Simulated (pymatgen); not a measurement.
# RuB₂: X-ray and neutron lines compared

RuB₂ (space group Pmmn, No. 59), a = 2.865 Å, b = 4.645 Å and c = 4.045 Å. Both patterns were computed from this one structure by kinematic theory, for X-rays of 1.39222 Å and neutrons of 2.41 Å (nuclear scattering alone). The axis Q = 4π sin θ/λ doesn’t depend on the wavelength, so lines of the same planes stand at the same place.

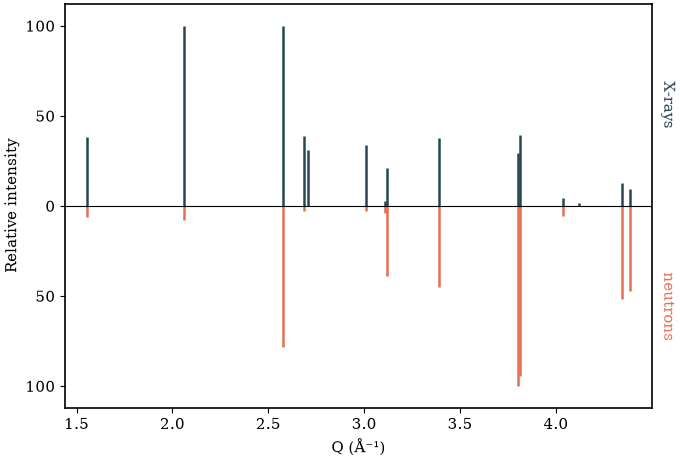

In the range that both cover, (110) (d = 2.438 Å) is the strongest line with X-rays and (102) (d = 1.652 Å) with neutrons. (102) goes from 29 % with X-rays to 100 % with neutrons. (011) goes from 100 % with X-rays to 8 % with neutrons. X-rays scatter from electrons, so Ru with 44 of them outweighs B with 5, and the atoms' scattering falls off towards high Q. Neutrons scatter from nuclei, without such a fall-off, and with scattering lengths that have nothing to do with the number of electrons: 7.0 fm for Ru and 5.3 fm for B. The X-ray pattern was computed with B factors of 0.7 to 1.1 Å², the neutron pattern with B factors of 0.7 to 1.3 Å². Both patterns are scaled to their strongest line in the range shown; lines under about 1 % are missing.

Measured cost of the runs behind these results (pymatgen, B2Ru), all on 1 thread of Arm Neoverse V1, shared host:

| run | wall time |
| --- | --- |
| X-ray powder pattern | 1.5 s |
| neutron powder pattern | 1.4 s |
